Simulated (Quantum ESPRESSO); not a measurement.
## Run report: ScCo, hp calculation (part 1 of 3)

System: ScCo (P-1, 2 atoms in the cell).
Method: Kohn-Sham DFT of a periodic cell, PBEsol, DFT+U, GBRV 1.5 PBEsol, spin-polarised (Quantum ESPRESSO 7.5).

The structure derives from an entry of the Crystallography Open Database.

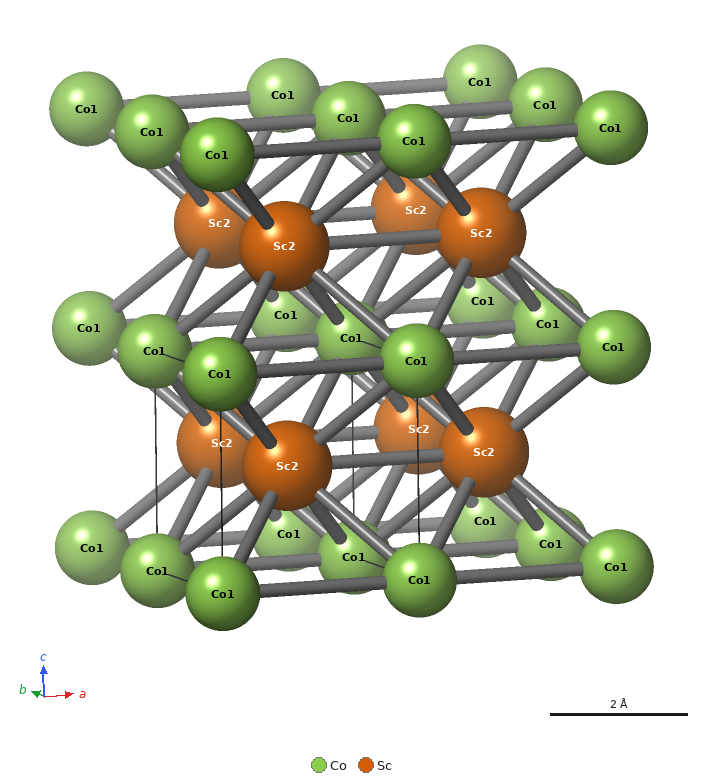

**Figure 1.** The structure (ball-and-stick view of the cell of the calculation, repeated 2 × 2 × 2, seen slightly off an axis; atoms are numbered from 1 in the order of the input).

The input
```
&CONTROL
  calculation = 'scf'
  prefix = 'pwscf'
  outdir = './tmp'
  pseudo_dir = './pseudo'
  tprnfor = .true.
  tstress = .true.
  disk_io = 'low'
/
&SYSTEM
  ibrav = 0
  nat = 2
  ntyp = 2
  ecutwfc = 45
  ecutrho = 360
  nbnd = 24
  occupations = 'smearing'
  smearing = 'mp'
  degauss = 0.01999163
  nspin = 2
  starting_magnetization(1) = 0.1176
  starting_magnetization(2) = 0
/
&ELECTRONS
  conv_thr = 4d-10
  electron_maxstep = 120
  mixing_beta = 0.3
/
ATOMIC_SPECIES
Co    58.9332 co_pbesol_v1.2.uspp.F.UPF
Sc    44.9559 sc_pbesol_v1.uspp.F.UPF
CELL_PARAMETERS angstrom
   3.0392470000    0.0275150000    0.0481990000
   0.0275150000    3.1808560000    0.0675820000
   0.0481990000    0.0675820000    3.2201810000
ATOMIC_POSITIONS crystal
Co     0.0000000000    0.0000000000    0.0000000000
Sc     0.5000000000    0.5000000000    0.5000000000
K_POINTS automatic
4 4 4 0 0 0
HUBBARD {ortho-atomic}
U Co-3d 1.0
U Sc-3d 4.0
```

File scf2.in
```
&CONTROL
  calculation = 'scf'
  prefix = 'pwscf'
  outdir = './tmp'
  pseudo_dir = './pseudo'
  tprnfor = .true.
  tstress = .true.
  disk_io = 'low'
/
&SYSTEM
  ibrav = 0
  nat = 2
  ntyp = 2
  ecutwfc = 45
  ecutrho = 360
  nbnd = 24
  occupations = 'smearing'
  smearing = 'mp'
  degauss = 0.01999163
  nspin = 2
  starting_magnetization(1) = 0.1176
  starting_magnetization(2) = 0
/
&ELECTRONS
  conv_thr = 1d-13
  electron_maxstep = 120
  mixing_beta = 0.3
  startingpot = 'file'
  startingwfc = 'file'
/
ATOMIC_SPECIES
Co    58.9332 co_pbesol_v1.2.uspp.F.UPF
Sc    44.9559 sc_pbesol_v1.uspp.F.UPF
CELL_PARAMETERS angstrom
   3.0392470000    0.0275150000    0.0481990000
   0.0275150000    3.1808560000    0.0675820000
   0.0481990000    0.0675820000    3.2201810000
ATOMIC_POSITIONS crystal
Co     0.0000000000    0.0000000000    0.0000000000
Sc     0.5000000000    0.5000000000    0.5000000000
K_POINTS automatic
4 4 4 0 0 0
HUBBARD {ortho-atomic}
U Co-3d 1.0
U Sc-3d 4.0
```

File hp.in
```
&INPUTHP
  prefix = 'pwscf'
  outdir = './tmp'
  nq1 = 1
  nq2 = 1
  nq3 = 1
  conv_thr_chi = 1d-06
  niter_max = 80
  iverbosity = 1
  alpha_mix(1) = 0.15
/
```

Machine: 1 thread of Arm Neoverse V1, 24 GiB of memory available, shared host.

Launch command:
```bash
OMP_NUM_THREADS=1 pw.x -in pw.in > pw.out
OMP_NUM_THREADS=1 pw.x -in scf2.in > scf2.out
OMP_NUM_THREADS=1 hp.x -in hp.in > hp.out
```

What the program printed
```
This program is part of the open-source Quantum ESPRESSO suite
     for quantum simulation of materials; please cite
         "P. Giannozzi et al., J. Phys.:Condens. Matter 21 395502 (2009);
         "P. Giannozzi et al., J. Phys.:Condens. Matter 29 465901 (2017);
         "P. Giannozzi et al., J. Chem. Phys. 152 154105 (2020);
          URL
     in publications or presentations arising from this work. More details at

     Message from routine setup:
     using ibrav=0 with symmetry is DISCOURAGED, use correct ibrav instead

     G-vector sticks info
     --------------------
     sticks:   dense  smooth     PW     G-vecs:    dense   smooth      PW
     Sum         989     493    155                24209     8565    1541

     Using Slab Decomposition

     bravais-lattice index     =            0
     lattice parameter (alat)  =       5.7443  a.u.
     unit-cell volume          =     209.9223 (a.u.)^3
     number of atoms/cell      =            2
     number of atomic types    =            2
     number of electrons       =        28.00
     number of Kohn-Sham states=           24
     kinetic-energy cutoff     =      45.0000  Ry
     charge density cutoff     =     360.0000  Ry
     scf convergence threshold =      4.0E-10
     mixing beta               =       0.3000
     number of iterations used =            8  plain     mixing
     Exchange-correlation= SLA  PW   PSX  PSC
                           (   1   4  10   8   0   0   0)
     Hubbard projectors: ortho-atomic
     Hubbard parameters of DFT+U (Dudarev formulation) in eV:
     U(Co-3d) =  1.0000
     U(Sc-3d) =  4.0000

     Internal variables: lda_plus_u =T, lda_plus_u_kind = 0

     Internal variables: orbital_resolved =F, hub_pot_fix =F, apply_U = F

     celldm(1)=   5.744302  celldm(2)=   0.000000  celldm(3)=   0.000000
     celldm(4)=   0.000000  celldm(5)=   0.000000  celldm(6)=   0.000000

     crystal axes: (cart. coord. in units of alat)
               a(1) = (   0.999833   0.009052   0.015856 )
               a(2) = (   0.009052   1.046419   0.022233 )
               a(3) = (   0.015856   0.022233   1.059356 )

     reciprocal axes: (cart. coord. in units 2 pi/alat)
               b(1) = (  1.000477 -0.008340 -0.014800 )
               b(2) = ( -0.008340  0.956136 -0.019942 )
               b(3) = ( -0.014800 -0.019942  0.944610 )

     PseudoPot. # 1 for Co read from file:
     co_pbesol_v1.2.uspp.F.UPF
     Pseudo is Ultrasoft + core correction, Zval = 17.0
     Generated by new atomic code, or converted to UPF format
     Using radial grid of  863 points,  6 beta functions with:
                l(1) =   0
                l(2) =   0
                l(3) =   1
                l(4) =   1
                l(5) =   2
                l(6) =   2
     Q(r) pseudized with  8 coefficients,  rinner =    1.200   1.200   1.200
                                                       1.200   1.200

     PseudoPot. # 2 for Sc read from file:
     sc_pbesol_v1.uspp.F.UPF
     Pseudo is Ultrasoft + core correction, Zval = 11.0
     Generated by new atomic code, or converted to UPF format
     Using radial grid of  849 points,  6 beta functions with:
                l(1) =   0
                l(2) =   0
                l(3) =   1
                l(4) =   1
                l(5) =   2
                l(6) =   2
     Q(r) pseudized with  6 coefficients,  rinner =    1.200   1.200   1.200
                                                       1.200   1.200

     atomic species   valence    mass     pseudopotential
     Co               17.00    58.93320     Co( 1.00)
     Sc               11.00    44.95590     Sc( 1.00)

     Starting magnetic structure
     atomic species   magnetization
     Co              0.118
     Sc              0.000

      2 Sym. Ops., with inversion, found

   Cartesian axes

     site n.     atom                  positions (alat units)
         1        Co     tau(   1) = (   0.0000000   0.0000000   0.0000000  )
         2        Sc     tau(   2) = (   0.5123706   0.5388517   0.5487224  )

     number of k points=    36  Methfessel-Paxton smearing, width (Ry)=  0.0200
                       cart. coord. in units 2pi/alat
        k(    1) = (   0.0000000   0.0000000   0.0000000), wk =   0.0156250
        k(    2) = (  -0.0037000  -0.0049854   0.2361525), wk =   0.0312500
        k(    3) = (   0.0074000   0.0099708  -0.4723049), wk =   0.0156250
        k(    4) = (  -0.0020850   0.2390340  -0.0049854), wk =   0.0312500
        k(    5) = (  -0.0057849   0.2340486   0.2311671), wk =   0.0312500
        k(    6) = (   0.0053150   0.2490048  -0.4772903), wk =   0.0312500
        k(    7) = (   0.0016150   0.2440194  -0.2411379), wk =   0.0312500
        k(    8) = (   0.0041699  -0.4780680   0.0099708), wk =   0.0156250
        k(    9) = (   0.0004700  -0.4830534   0.2461233), wk =   0.0312500
        k(   10) = (   0.0115699  -0.4680972  -0.4623341), wk =   0.0156250
        k(   11) = (   0.2501192  -0.0020850  -0.0037000), wk =   0.0312500
        k(   12) = (   0.2464193  -0.0070704   0.2324525), wk =   0.0312500
        k(   13) = (   0.2575192   0.0078858  -0.4760049), wk =   0.0312500
        k(   14) = (   0.2538192   0.0029004  -0.2398524), wk =   0.0312500
        k(   15) = (   0.2480343   0.2369490  -0.0086854), wk =   0.0312500
        k(   16) = (   0.2443343   0.2319636   0.2274671), wk =   0.0312500
        k(   17) = (   0.2554342   0.2469198  -0.4809903), wk =   0.0312500
        k(   18) = (   0.2517342   0.2419344  -0.2448378), wk =   0.0312500
        k(   19) = (   0.2542892  -0.4801530   0.0062708), wk =   0.0312500
        k(   20) = (   0.2505892  -0.4851384   0.2424233), wk =   0.0312500
        k(   21) = (   0.2616891  -0.4701821  -0.4660341), wk =   0.0312500
        k(   22) = (   0.2579891  -0.4751676  -0.2298816), wk =   0.0312500
        k(   23) = (   0.2522042  -0.2411190   0.0012854), wk =   0.0312500
        k(   24) = (   0.2485042  -0.2461044   0.2374379), wk =   0.0312500
        k(   25) = (   0.2596042  -0.2311482  -0.4710195), wk =   0.0312500
        k(   26) = (   0.2559042  -0.2361336  -0.2348670), wk =   0.0312500
        k(   27) = (  -0.5002385   0.0041699   0.0074000), wk =   0.0156250
        k(   28) = (  -0.5039384  -0.0008155   0.2435524), wk =   0.0312500
        k(   29) = (  -0.4928385   0.0141407  -0.4649050), wk =   0.0156250
        k(   30) = (  -0.5023234   0.2432039   0.0024145), wk =   0.0312500
        k(   31) = (  -0.5060234   0.2382185   0.2385670), wk =   0.0312500
        k(   32) = (  -0.4949235   0.2531747  -0.4698904), wk =   0.0312500
        k(   33) = (  -0.4986235   0.2481893  -0.2337379), wk =   0.0312500
        k(   34) = (  -0.4960685  -0.4738981   0.0173708), wk =   0.0156250
        k(   35) = (  -0.4997685  -0.4788835   0.2535232), wk =   0.0312500
        k(   36) = (  -0.4886686  -0.4639272  -0.4549342), wk =   0.0156250

     Dense  grid:    24209 G-vectors     FFT dimensions: (  36,  40,  40)

     Smooth grid:     8565 G-vectors     FFT dimensions: (  25,  25,  25)

     Check: negative core charge=   -0.000009
     Generating pointlists ...
     new r_m :   0.3629 (alat units)  2.0849 (a.u.) for type    1
     new r_m :   0.3629 (alat units)  2.0849 (a.u.) for type    2

     Initial potential from superposition of free atoms

     starting charge      26.9977, renormalised to      28.0000

     STARTING HUBBARD OCCUPATIONS:

     =================== HUBBARD OCCUPATIONS ===================
     ------------------------ ATOM    1 ------------------------
     Tr[ns(  1)] (up, down, total) =   5.00000  2.00000  7.00000
     Atomic magnetic moment for atom   1 =   3.00000
     SPIN  1
     eigenvalues:
       1.000  1.000  1.000  1.000  1.000
     eigenvectors (columns):
       1.000  0.000  0.000  0.000  0.000
       0.000  1.000  0.000  0.000  0.000
       0.000  0.000  1.000  0.000  0.000
       0.000  0.000  0.000  1.000  0.000
       0.000  0.000  0.000  0.000  1.000
     occupation matrix ns (before diag.):
       1.000  0.000  0.000  0.000  0.000
       0.000  1.000  0.000  0.000  0.000
       0.000  0.000  1.000  0.000  0.000
       0.000  0.000  0.000  1.000  0.000
       0.000  0.000  0.000  0.000  1.000
     SPIN  2
     eigenvalues:
       0.400  0.400  0.400  0.400  0.400
     eigenvectors (columns):
       1.000  0.000  0.000  0.000  0.000
       0.000  1.000  0.000  0.000  0.000
       0.000  0.000  1.000  0.000  0.000
       0.000  0.000  0.000  1.000  0.000
       0.000  0.000  0.000  0.000  1.000
     occupation matrix ns (before diag.):
       0.400  0.000  0.000  0.000  0.000
       0.000  0.400  0.000  0.000  0.000
       0.000  0.000  0.400  0.000  0.000
       0.000  0.000  0.000  0.400  0.000
       0.000  0.000  0.000  0.000  0.400
     ------------------------ ATOM    2 ------------------------
     Tr[ns(  2)] (up, down, total) =   0.50000  0.50000  1.00000
     Atomic magnetic moment for atom   2 =   0.00000
     SPIN  1
     eigenvalues:
       0.100  0.100  0.100  0.100  0.100
     eigenvectors (columns):
       1.000  0.000  0.000  0.000  0.000
       0.000  1.000  0.000  0.000  0.000
       0.000  0.000  1.000  0.000  0.000
       0.000  0.000  0.000  1.000  0.000
       0.000  0.000  0.000  0.000  1.000
     occupation matrix ns (before diag.):
       0.100  0.000  0.000  0.000  0.000
       0.000  0.100  0.000  0.000  0.000
       0.000  0.000  0.100  0.000  0.000
       0.000  0.000  0.000  0.100  0.000
       0.000  0.000  0.000  0.000  0.100
     SPIN  2
     eigenvalues:
       0.100  0.100  0.100  0.100  0.100
     eigenvectors (columns):
       1.000  0.000  0.000  0.000  0.000
       0.000  1.000  0.000  0.000  0.000
       0.000  0.000  1.000  0.000  0.000
       0.000  0.000  0.000  1.000  0.000
       0.000  0.000  0.000  0.000  1.000
     occupation matrix ns (before diag.):
       0.100  0.000  0.000  0.000  0.000
       0.000  0.100  0.000  0.000  0.000
       0.000  0.000  0.100  0.000  0.000
       0.000  0.000  0.000  0.100  0.000
       0.000  0.000  0.000  0.000  0.100

     Number of occupied Hubbard levels =    8.0000

     Atomic wfc used for Hubbard projectors are orthogonalized

     Starting wfcs are   26 randomized atomic wfcs

     Self-consistent Calculation

     iteration #  1     ecut=    45.00 Ry     beta= 0.30
     Davidson diagonalization with overlap
     ethr =  1.00E-02,  avg # of iterations =  3.4

     =================== HUBBARD OCCUPATIONS ===================
     ------------------------ ATOM    1 ------------------------
     Tr[ns(  1)] (up, down, total) =   3.16067  1.47866  4.63934
     Atomic magnetic moment for atom   1 =   1.68201
     SPIN  1
     eigenvalues:
       0.444  0.578  0.696  0.714  0.729
     eigenvectors (columns):
       0.433  0.900  0.042  0.008  0.016
       0.018  0.024 -0.346 -0.747 -0.567
       0.037  0.020 -0.856  0.498 -0.133
      -0.900  0.434 -0.027  0.003  0.002
      -0.012 -0.001  0.382  0.439 -0.813
     occupation matrix ns (before diag.):
       0.553 -0.005 -0.006  0.052  0.001
      -0.005  0.717 -0.005  0.003  0.010
      -0.006 -0.005  0.700  0.007  0.008
       0.052  0.003  0.007  0.469 -0.003
       0.001  0.010  0.008 -0.003  0.721
     SPIN  2
     eigenvalues:
       0.181  0.196  0.343  0.374  0.384
     eigenvectors (columns):
       0.911  0.412 -0.019  0.005 -0.017
      -0.020 -0.002 -0.603 -0.488 -0.631
      -0.006 -0.028 -0.449  0.861 -0.237
       0.413 -0.911  0.010 -0.022 -0.003
      -0.003  0.005  0.659  0.141 -0.739
     occupation matrix ns (before diag.):
       0.184  0.003  0.003 -0.006  0.001
       0.003  0.367 -0.007  0.001  0.017
       0.003 -0.007  0.368 -0.004  0.011
      -0.006  0.001 -0.004  0.194  0.001
       0.001  0.017  0.011  0.001  0.366
     ------------------------ ATOM    2 ------------------------
     Tr[ns(  2)] (up, down, total) =   1.26918  1.66577  2.93496
     Atomic magnetic moment for atom   2 =  -0.39659
     SPIN  1
     eigenvalues:
       0.211  0.223  0.253  0.282  0.300
     eigenvectors (columns):
      -0.934 -0.350  0.023  0.048 -0.054
      -0.053  0.074  0.497 -0.855 -0.115
      -0.014 -0.100  0.210 -0.017  0.972
      -0.351  0.928 -0.045  0.063  0.101
      -0.042 -0.040 -0.840 -0.512  0.168
     occupation matrix ns (before diag.):
       0.213 -0.002 -0.004 -0.004 -0.003
      -0.002  0.275 -0.005 -0.005  0.012
      -0.004 -0.005  0.297  0.007  0.008
      -0.004 -0.005  0.007  0.223  0.000
      -0.003  0.012  0.008  0.000  0.262
     SPIN  2
     eigenvalues:
       0.295  0.319  0.332  0.356  0.364
     eigenvectors (columns):
       0.912  0.407  0.032 -0.026 -0.035
       0.022 -0.075  0.614 -0.481  0.621
       0.001  0.045  0.404  0.870  0.280
       0.410 -0.907 -0.059  0.076 -0.007
       0.028  0.057 -0.675  0.075  0.732
     occupation matrix ns (before diag.):
       0.299 -0.001 -0.001 -0.009 -0.002
      -0.001  0.350 -0.005 -0.002  0.014
      -0.001 -0.005  0.353  0.002  0.008
      -0.009 -0.002  0.002  0.315  0.000
      -0.002  0.014  0.008  0.000  0.349

     Number of occupied Hubbard levels =    7.5743

     total energy              =    -389.02581663 Ry
     estimated scf accuracy    <       9.37858243 Ry

     total magnetization       =     1.20 Bohr mag/cell
     absolute magnetization    =     2.01 Bohr mag/cell

     iteration #  2     ecut=    45.00 Ry     beta= 0.30
     Davidson diagonalization with overlap
     ethr =  1.00E-02,  avg # of iterations =  2.8

     total energy              =    -391.93612333 Ry
     estimated scf accuracy    <      11.63511029 Ry

     total magnetization       =     0.06 Bohr mag/cell
     absolute magnetization    =     0.11 Bohr mag/cell

     iteration #  3     ecut=    45.00 Ry     beta= 0.30
     Davidson diagonalization with overlap
     ethr =  1.00E-02,  avg # of iterations =  2.0

     total energy              =    -392.25074719 Ry
     estimated scf accuracy    <       1.96188301 Ry

     total magnetization       =     0.47 Bohr mag/cell
     absolute magnetization    =     0.64 Bohr mag/cell

     iteration #  4     ecut=    45.00 Ry     beta= 0.30
     Davidson diagonalization with overlap
     ethr =  7.01E-03,  avg # of iterations =  1.0

     total energy              =    -392.36916594 Ry
     estimated scf accuracy    <       0.33960278 Ry

     total magnetization       =     0.78 Bohr mag/cell
     absolute magnetization    =     1.21 Bohr mag/cell

     iteration #  5     ecut=    45.00 Ry     beta= 0.30
     Davidson diagonalization with overlap
     ethr =  1.21E-03,  avg # of iterations =  2.0
```

Timing: the Quantum ESPRESSO run behind this (2 atoms in its input) took 5.9 min (wall time) on one thread of Arm Neoverse V1. The machine was shared, so the time is rough.
